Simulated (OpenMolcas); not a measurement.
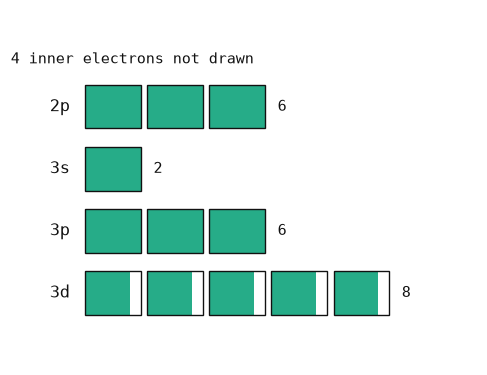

Fig. 1: The outer shells of the leading configuration of the lowest level: a box for each of the 2l + 1 orbitals, shaded by the share of the shell that is filled, with the electron count at the right.

**Multiconfigurational calculation for Cu³⁺**

- system: Cu³⁺, among 6 point charges of −1 e at 1.66 Å, tetragonal octahedron (D4h), axial distortion 1.03, whose field is part of the energies.
- method: state-averaged CASSCF, active space 8 electrons in the shell 3d, basis ANO-RCC-VTZP, DKH2 scalar Hamiltonian, spin-orbit coupling by RASSI with atomic mean-field integrals (OpenMolcas)

### Key numbers

- outcome: converged
- energy of the lowest spin-free term: −1656.68239 hartree
- energy of the lowest spin-orbit level: −1656.68498 hartree
- largest spread among components of a term: 0.0 cm⁻¹
- hardware: 1 thread of Arm Neoverse V2, 24 GiB of memory available, shared host
- wall time: 4.3 s

### Notes

Without dynamic correlation the splittings between terms come out too large, often by 20 to 50 %. Caveats: point charges lack covalency, field too small at true ligand charges.

### Input
```
&GATEWAY
Coord
1

Cu 0.0 0.0 0.0
Basis=ANO-RCC-VTZP
Group=XYZ
NoMove
AngMom=0.0 0.0 0.0
AMFI
XField
3 Angstrom 0
1.660000 0.000000 0.000000 -1.000000
0.000000 1.660000 0.000000 -1.000000
0.000000 0.000000 1.709800 -1.000000
&SEWARD
&RASSCF
FileOrb=start.orb
Symmetry=1
Spin=3
nActEl=8 0 0
Inactive=3 6
Ras2=5 0
CIRoot=10 10 1
SDav=10
CIMx=300
Iter=120 100
PrWF=0.3
OrbListing=Nothing
MaxOrb=0
>>> COPY $Project.JobIph JOB001
&RASSCF
FileOrb=start.orb
Symmetry=1
Spin=1
nActEl=8 0 0
Inactive=3 6
Ras2=5 0
CIRoot=15 15 1
SDav=15
CIMx=300
Iter=120 100
PrWF=0.3
OrbListing=Nothing
MaxOrb=0
>>> COPY $Project.JobIph JOB002
&RASSI
NrOfJobIphs=2 10 15
1 2 3 4 5 6 7 8 9 10
1 2 3 4 5 6 7 8 9 10 11 12 13 14 15
IphNames
JOB001
JOB002
EJob
SpinOrbit
DIPRint=1.0
SOCoupling=1000.0
Subsets=2
Property=9
'ANGMOM' 1 'ANGMOM' 2 'ANGMOM' 3 'MLTPL  1' 1 'MLTPL  1' 2 'MLTPL  1' 3
'AMFI' 1 'AMFI' 2 'AMFI' 3
SOProperty=3
'ANGMOM' 1 'ANGMOM' 2 'ANGMOM' 3
```

The file start.orb holds starting orbitals from an earlier step. A driver script formed the levels outside the program, from RASSI's spin-orbit matrix and the active-space energies, averaged over the components of each term or state.

Command:
```bash
OMP_NUM_THREADS=1 MOLCAS_MEM=1689 MOLCAS_PROJECT=a pymolcas a.inp > a.log  # once for each step of the input, in one work folder
```

### Log (extracts)
```
--- SEWARD ---
Basis set label: CU.ANO-RCC...6S5P3D2F1G.

      Electronic valence basis set:
      ------------------
      Associated Effective Charge  29.000000 au
      Associated Actual Charge     29.000000 au
      Nuclear Model: Point charge

      Shell  nPrim  nBasis  Cartesian Spherical Contaminant
         s      21       6        X
         p      15       5        X
         d      10       3                 X
         f       6       2                 X
         g       4       1                 X
                  Relativistic Douglas-Kroll-Hess integrals:
                    - DKH order of Hamiltonian: 2
                    - DKH order of Properties : 0
                  Atomic mean-field integrals
--- RASSCF ---
Wave function specifications:
      -----------------------------

      Number of closed shell electrons          18
      Number of electrons in active shells       8
      Max number of holes in RAS1 space          0
      Max nr of electrons in RAS3 space          0
      Number of inactive orbitals                9
      Number of active orbitals                  5
      Number of secondary orbitals              45
      Spin quantum number                      1.0
      State symmetry                             1
Orbital specifications:
      -----------------------

      Symmetry species                           1   2
                                                ag  au
      Frozen orbitals                            0   0
      Inactive orbitals                          3   6
      Active orbitals                            5   0
      RAS1 orbitals                              0   0
      RAS2 orbitals                              5   0
      RAS3 orbitals                              0   0
      Secondary orbitals                        22  23
      Deleted orbitals                           0   0
      Number of basis functions                 30  29
      Number of CSFs                            10
      Number of root(s) required                10
      Iter CI   SX   CI       RASSCF       Energy    max ROT     max BLB   max BLB  Level Ln srch  Step   QN
          iter iter root      energy       change     param      element    value   shift minimum  type update
 Nr of preliminary CI iterations:   1
      Total energies have been shifted. Add                -1000.00 au
        1   1    9    0  -656.16317832    0.00E+00  -1.59E-01*   8  16 1  7.72E-01*  0.00   0.00    SX    NO
        2   1   10    0  -656.51928506   -3.56E-01* -5.72E-02    6  12 2  4.63E-01*  0.00   0.00    SX    NO
        3   1   10    0  -656.58133163   -6.20E-02* -5.66E-02    4  10 2 -2.76E-01*  0.00   0.00    SX    NO
        4   1   11    0  -656.60748913   -2.62E-02*  4.20E-02    6  12 2  2.16E-01*  0.00   0.00    SX    NO
        5   1   10    0  -656.61963407   -1.21E-02* -1.70E-02    4  10 2 -1.64E-01*  0.00   0.56    LS   YES
        6   1    9    0  -656.63876147   -1.91E-02*  2.41E-03    8  16 1  1.23E-02*  0.00   1.09    QN   YES
        7   1    7    0  -656.63890462   -1.43E-04* -4.06E-05    6  12 2  6.70E-04*  0.00   0.98    QN   YES
        8   1    5    0  -656.63890480   -1.72E-07* -5.60E-06    3  11 1 -7.49E-05   0.00   1.08    QN   YES
        9   1    4    0  -656.63890480   -2.37E-09  -1.16E-06    6  14 1  3.48E-06   0.00   1.07    QN   YES
      Convergence after  9 iterations
       10   1    4    0  -656.63890480   -1.73E-11  -1.16E-06    6  11 1 -5.43E-07   0.00   1.07    QN   YES
      Natural orbitals and occupation numbers for root  1
      sym 1:   2.000000   2.000000   1.000000   2.000000   1.000000
      Natural orbitals and occupation numbers for root  2
      sym 1:   1.825468   1.174532   2.000000   1.825468   1.174532
      Natural orbitals and occupation numbers for root  3
      sym 1:   2.000000   1.825468   1.174532   1.825468   1.174532
::    RASSCF root number  1 Total energy:  -1656.68239094
::    RASSCF root number  2 Total energy:  -1656.67200890
::    RASSCF root number  3 Total energy:  -1656.67200890
::    RASSCF root number  4 Total energy:  -1656.67127715
::    RASSCF root number  5 Total energy:  -1656.66337855
::    RASSCF root number  6 Total energy:  -1656.66337855
::    RASSCF root number  7 Total energy:  -1656.66308074
::    RASSCF root number  8 Total energy:  -1656.56896567
::    RASSCF root number  9 Total energy:  -1656.56627931
::    RASSCF root number 10 Total energy:  -1656.56627931
--- RASSCF ---
Wave function specifications:
      -----------------------------

      Number of closed shell electrons          18
      Number of electrons in active shells       8
      Max number of holes in RAS1 space          0
      Max nr of electrons in RAS3 space          0
      Number of inactive orbitals                9
      Number of active orbitals                  5
      Number of secondary orbitals              45
      Spin quantum number                      0.0
      State symmetry                             1
Orbital specifications:
      -----------------------

      Symmetry species                           1   2
                                                ag  au
      Frozen orbitals                            0   0
      Inactive orbitals                          3   6
      Active orbitals                            5   0
      RAS1 orbitals                              0   0
      RAS2 orbitals                              5   0
      RAS3 orbitals                              0   0
      Secondary orbitals                        22  23
      Deleted orbitals                           0   0
      Number of basis functions                 30  29
      Number of CSFs                            15
      Number of root(s) required                15
      Iter CI   SX   CI       RASSCF       Energy    max ROT     max BLB   max BLB  Level Ln srch  Step   QN
          iter iter root      energy       change     param      element    value   shift minimum  type update
 Nr of preliminary CI iterations:   1
      Total energies have been shifted. Add                -1000.00 au
        1   1    7    0  -656.53998094    0.00E+00  -3.39E-03    5  13 1 -1.09E-02*  0.00   0.00    SX    NO
        2   1    9    0  -656.54008248   -1.02E-04*  1.39E-03    4  12 2 -8.78E-03*  0.00   0.00    SX    NO
        3   1    9    0  -656.54009776   -1.53E-05*  1.22E-03    4  12 2  5.75E-03*  0.00   0.00    SX    NO
        4   1    8    0  -656.54010683   -9.07E-06* -9.63E-04    4  12 2 -4.82E-03*  0.00   0.00    SX    NO
        5   1    8    0  -656.54011267   -5.84E-06*  4.28E-04    4  12 2  3.83E-03*  0.00   0.56    LS   YES
        6   1    5    0  -656.54012316   -1.05E-05* -2.19E-06    3  11 1  1.55E-05   0.00   1.00    QN   YES
        7   1    3    0  -656.54012316   -2.94E-10   3.08E-07    3  11 1  4.02E-06   0.00   1.16    QN   YES
      Convergence after  7 iterations
        8   1    3    0  -656.54012316   -6.59E-12   3.08E-07    3  11 1 -2.00E-07   0.00   1.16    QN   YES
      Natural orbitals and occupation numbers for root  1
      sym 1:   1.317389   1.906013   1.906013   1.209872   1.660712
      Natural orbitals and occupation numbers for root  2
      sym 1:   1.249039   1.750961   2.000000   1.249039   1.750961
      Natural orbitals and occupation numbers for root  3
      sym 1:   2.000000   1.336858   1.663142   1.336858   1.663142
::    RASSCF root number  1 Total energy:  -1656.59052803
::    RASSCF root number  2 Total energy:  -1656.58969753
::    RASSCF root number  3 Total energy:  -1656.58331531
::    RASSCF root number  4 Total energy:  -1656.58331531
::    RASSCF root number  5 Total energy:  -1656.58216793
::    RASSCF root number  6 Total energy:  -1656.54229988
::    RASSCF root number  7 Total energy:  -1656.54191512
::    RASSCF root number  8 Total energy:  -1656.53799653
::    RASSCF root number  9 Total energy:  -1656.53799653
::    RASSCF root number 10 Total energy:  -1656.53601074
::    RASSCF root number 11 Total energy:  -1656.53513971
::    RASSCF root number 12 Total energy:  -1656.53340526
::    RASSCF root number 13 Total energy:  -1656.53340526
::    RASSCF root number 14 Total energy:  -1656.53220073
::    RASSCF root number 15 Total energy:  -1656.34245351
--- RASSI ---
SPIN-FREE ENERGIES:
  (Shifted by EMIN (a.u.) =      -1656.6823909436)

 SF State       Relative EMIN(au)   Rel lowest level(eV)    D:o, cm**(-1)      L_eff

     1             0.0000000000        0.0000000000              0.0000         3.0
     2             0.0103820484        0.2825099281           2278.5962         3.0
     3             0.0103820484        0.2825099281           2278.5962         3.0
     4             0.0111137954        0.3024217799           2439.1962         3.0
     5             0.0190123975        0.5173536911           4172.7389         3.0
     6             0.0190123975        0.5173536911           4172.7389         3.0
     7             0.0193102056        0.5254574630           4238.1003         3.0
    11             0.0918629155        2.4997172766          20161.5795         2.1
    12             0.0926934164        2.5223163552          20343.8534         2.1
    13             0.0990756326        2.6959853056          21744.5879         2.0
    14             0.0990756326        2.6959853056          21744.5879         2.0
    15             0.1002230153        2.7272071794          21996.4093         2.0
     8             0.1134252769        3.0864590192          24893.9708         1.0
    10             0.1161116377        3.1595586218          25483.5589         1.0
     9             0.1161116377        3.1595586218          25483.5589         1.0
    16             0.1400910675        3.8120721469          30746.4354         4.0
    17             0.1404758261        3.8225419625          30830.8802         4.0
    18             0.1443944180        3.9291722809          31690.9117         4.0
    19             0.1443944180        3.9291722809          31690.9117         4.0
    20             0.1463802053        3.9832083041          32126.7416         4.0
    21             0.1472512310        4.0069101229          32317.9096         3.9
    22             0.1489856810        4.0541069112          32698.5774         4.0
    23             0.1489856810        4.0541069112          32698.5774         4.0
    24             0.1501902178        4.0868840256          32962.9427         4.0
    25             0.3399374380        9.2501689262          74607.6439         0.0
     Dipole printing threshold changed to   1.00000000E+00
Eigenvalues of complex Hamiltonian:
   -----------------------------------
  (Shifted by EMIN (a.u.) =      -1656.6823909436)

 SO State       Relative EMIN(au)   Rel lowest level(eV)    D:o, cm**(-1)     J-value

     1            -0.0025886332        0.0000000000              0.0000         2.9
     2            -0.0025886332        0.0000000000              0.0000         2.9
     3            -0.0025874880        0.0000311616              0.2513         3.3
     4             0.0059750336        0.2330292425           1879.5076         2.6
     5             0.0069076024        0.2584057329           2084.1828         1.9
     6             0.0069284655        0.2589734469           2088.7617         3.4
     7             0.0080106328        0.2884207192           2326.2700         3.4
     8             0.0080106328        0.2884207192           2326.2700         3.4
     9             0.0123349249        0.4060907019           3275.3424         2.3
    10             0.0123349249        0.4060907019           3275.3424         2.3
    11             0.0126596955        0.4149281606           3346.6213         2.4
    12             0.0126741967        0.4153227580           3349.8040         2.2
    13             0.0128927256        0.4212692332           3397.7655         3.4
    14             0.0177392658        0.5531503095           4461.4581         2.5
    15             0.0177392658        0.5531503095           4461.4581         2.5
    16             0.0182932997        0.5682263391           4583.0545         2.8
    17             0.0228024669        0.6909270318           5572.7023         1.8
    18             0.0236084145        0.7128579834           5749.5874         2.1
    19             0.0236084145        0.7128579834           5749.5874         2.1
    20             0.0242586837        0.7305527086           5892.3050         1.2
    21             0.0248851284        0.7475991364           6029.7937         2.0
    22             0.0910231337        2.5473059456          20545.4080         2.0
    23             0.0918849098        2.5707560682          20734.5460         1.1
    24             0.0972027040        2.7154606199          21901.6669         1.8
    25             0.0972027040        2.7154606199          21901.6669         1.8
    26             0.0983596528        2.7469428007          22155.5879         1.0
    27             0.1134444460        3.1574209351          25466.3173         1.9
    28             0.1144262014        3.1841358599          25681.7877         1.6
    29             0.1144262014        3.1841358599          25681.7877         1.6
    30             0.1154499858        3.2119944519          25906.4824         1.0
    31             0.1163858869        3.2374616177          26111.8889         1.0
    32             0.1174491314        3.2663939747          26345.2441         0.9
    33             0.1174491314        3.2663939747          26345.2441         0.9
    34             0.1181467176        3.2853762623          26498.3466         1.0
    35             0.1191114415        3.3116277371          26710.0790         0.2
    36             0.1402368915        3.8864805182          31346.5794         2.3
    37             0.1406027931        3.8964372069          31426.8855         1.6
    38             0.1445208522        4.0030530255          32286.8001         3.6
    39             0.1445208522        4.0030530255          32286.8001         3.6
    40             0.1465244805        4.0575745292          32726.5456         3.5
    41             0.1474142830        4.0817872907          32921.8347         3.5
Weights of the five most important spin-orbit-free states for each spin-orbit state.

 SO State  Total energy (au)           Spin-free states, spin, and weights
 -------------------------------------------------------------------------------------------------------
    1        -0.002589       1 1.0  0.8410    4 1.0  0.0724    3 1.0  0.0491    2 1.0  0.0335    7 1.0  0.0021
    2        -0.002589       1 1.0  0.8410    4 1.0  0.0724    2 1.0  0.0491    3 1.0  0.0335    7 1.0  0.0021
    3        -0.002587       1 1.0  0.8426    2 1.0  0.0746    3 1.0  0.0746    6 1.0  0.0037    5 1.0  0.0037
    4         0.005975       2 1.0  0.4334    3 1.0  0.4334    7 1.0  0.0793    6 1.0  0.0264    5 1.0  0.0264
    5         0.006908       2 1.0  0.4219    3 1.0  0.4219    6 1.0  0.0777    5 1.0  0.0777   17 0.0  0.0008
    6         0.006928       4 1.0  0.5516    3 1.0  0.1301    2 1.0  0.1301    5 1.0  0.0934    6 1.0  0.0934
    7         0.008011       4 1.0  0.3780    3 1.0  0.2252    2 1.0  0.1918    7 1.0  0.0977    6 1.0  0.0569
    8         0.008011       4 1.0  0.3780    2 1.0  0.2252    3 1.0  0.1918    7 1.0  0.0977    5 1.0  0.0569
    9         0.012335       4 1.0  0.3638    3 1.0  0.3265    1 1.0  0.1499    6 1.0  0.0645    2 1.0  0.0485
   10         0.012335       4 1.0  0.3638    2 1.0  0.3265    1 1.0  0.1499    5 1.0  0.0645    3 1.0  0.0485
   11         0.012660       2 1.0  0.3377    3 1.0  0.3377    4 1.0  0.3246    6 1.0  0.0000    5 1.0  0.0000
   12         0.012674       2 1.0  0.3583    3 1.0  0.3583    1 1.0  0.1517    5 1.0  0.0648    6 1.0  0.0648
```

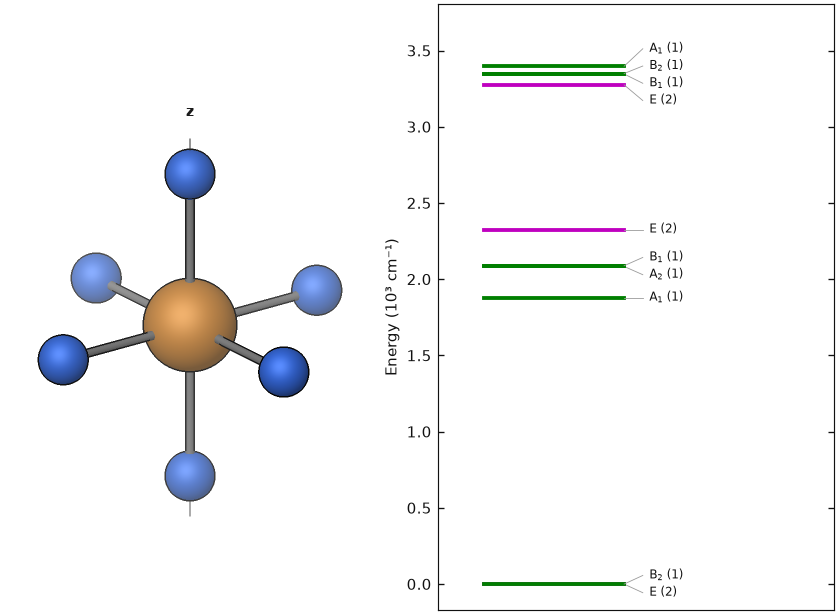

Fig. 2: Cu³⁺ (3d⁸) among 6 point charges of −1 e at 1.66 Å, arranged as: tetragonal octahedron (D4h), axial distortion 1.03, with its levels. Labels give the representation in O, Td, D4 or D3 as the site allows (double group for half-integer spin) where it could be assigned and, in brackets, the degeneracy; spin-free states, where drawn, share the zero of the spin-orbit levels. The ground level is E, doubly degenerate, 100 % from states of spin multiplicity 3. Its principal g values are 0.00, 0.00 and 5.83, easy-axis. The next level lies at 0.25 cm⁻¹ (B₂).
